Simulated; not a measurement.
**CuSi₄ (slab): density, localisation and related maps**

Input

```
crystal:
  lattice:
    - [3.8675357018, 0.0, 0.0]
    - [-1.9337678509, 3.3493841678, 0.0]
    - [0.0, 0.0, 19.437296752]
  atoms:
    - { symbol: Si, position: [0.3333333333, 0.6666666667, 0.2057899332] }
    - { symbol: Si, position: [0.0, 0.0, 0.2464055305] }
    - { symbol: Si, position: [0.0, 0.0, 0.3748662368] }
    - { symbol: Si, position: [0.6666666667, 0.3333333333, 0.4083539421] }
    - { symbol: Cu, position: [0.6666666667, 0.3333333333, 0.5338858013], spin: 1.0 }
basis:
  ecutwfc: 420
kpoints:
  mp_grid: { grid: [9, 9, 1] }
hamiltonian:
  xc: pbe
  pseudopotentials: { kind: paw, paw: { folder: soft_1 } }
scf:
  occupations: { method: gaussian, width: 0.05 }
output:
  forces: true
  eigenvalues: true
  populations: true
  write_density: true
  write_potential: true
  elf: true
  volumetric_format: npy
magnetization:
  spin_polarized: true
relax:
  adjacent_minimum: "off"
  f_tol: 0.025
  max_steps: 16
  constraints: [{ sites: [0, 1, 2, 3] }, { sites: [4], fix: xy }]
efield:
  axis: 3
  dipole_correction: true
  ramp_width: 0.04
```

Command:

```sh
dft run input.yaml --threads 1 --pin off --max-ram 3072MiB --backend cpu --events-out ev --progress --plain --runs-dir out
```

The fields are those of the run's last geometry, not of the input's.

A point of a scan over the structure, not its minimum; not relaxed (largest force 0.8 eV/Å); PAW files of the earlier set (soft_1); spin-polarised.

Computed with DFT PBE, scalar-relativistic, plane waves, PAW.

In a PAW calculation such maps are meaningful between the atoms, not at the nuclei.

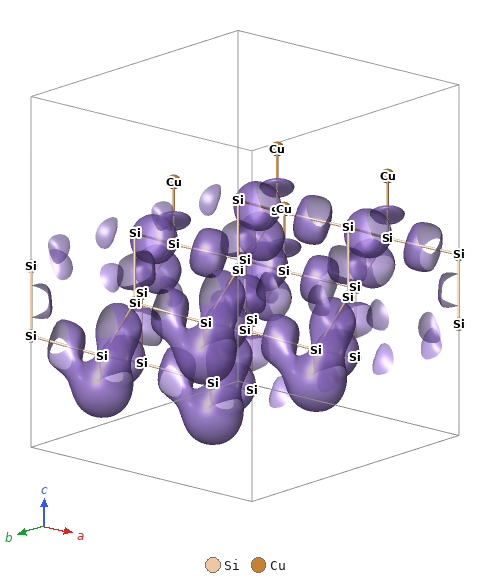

Figure 1. Isosurface of the ELF at 0.75 (purple), seen at an oblique angle. Only the valence region is drawn (cores and ρ < 0.01 e/Å³ removed). Sticks mark near contacts.

**Identify the bonds, lone pairs and shells in this picture.**

The surface consists of four regions between bonded Si–Si atoms, one lobe of the valence shell of Si pointing towards Cu (polar bonds) and one region on Si in which the atom's valence shell and bonds are merged, counted in one cell of 5 atoms. Counts are for one cell; the picture repeats the cell along the surface.


Cu–Si (2.23 Å): the ELF peaks at about 0.85 in the valence shell of Si, 0.8 Å from its nucleus, and is about 0.60 at the midpoint. Si–Si (2.33 Å): the ELF peaks at about 0.95 between the atoms.

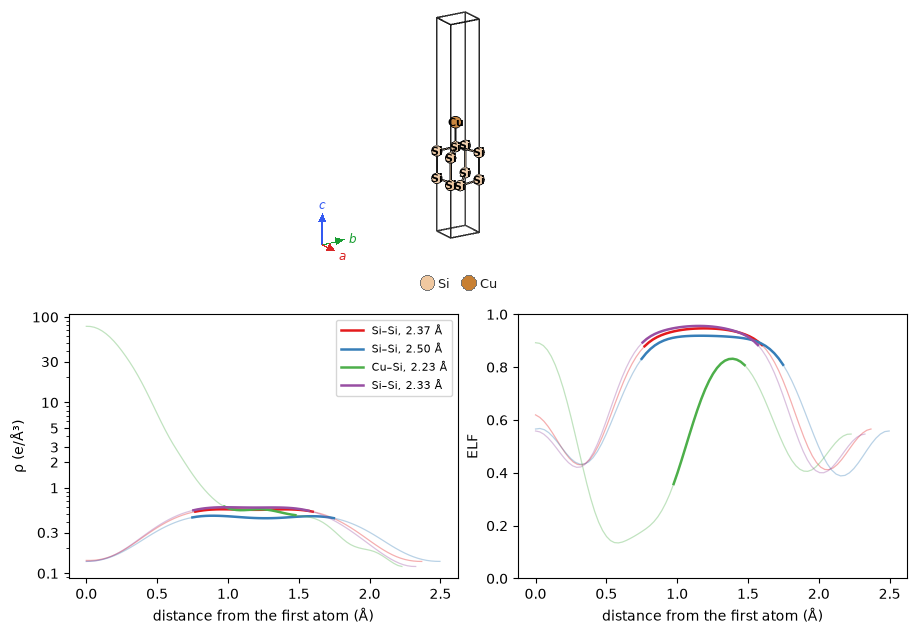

Figure 2. Valence pseudo-density and electron localisation function along straight lines between neighbouring atoms. Thin, pale parts lie inside the atomic spheres. The structure is drawn too.

**What can be read from the curves?**

Si–Si (2.37 Å): ρ is about 0.55 e/Å³ halfway; the ELF peaks at about 0.95 between the atoms.
Si–Si (2.50 Å): ρ at the midpoint is about 0.44 e/Å³; the ELF peaks at about 0.90 between the atoms.
Cu–Si (2.23 Å): ρ at the midpoint is about 0.55 e/Å³; the ELF peaks at about 0.85 in the valence shell of Si, 0.8 Å from its nucleus, and is about 0.60 at the midpoint.
Si–Si (2.33 Å): ρ at the midpoint is about 0.59 e/Å³; the ELF peaks at about 0.95 between the atoms.

**Metal or insulator at this level of theory?**

It is metallic or semimetallic at this level of theory: no gap opens.

Time and hardware: the PBE relaxation behind this (5 atoms in its input) needed 1.7 min of wall time on one thread of Arm Neoverse V2, with a peak memory of 0.48 GiB. The host was shared, so the time is rough. The program was a development build.
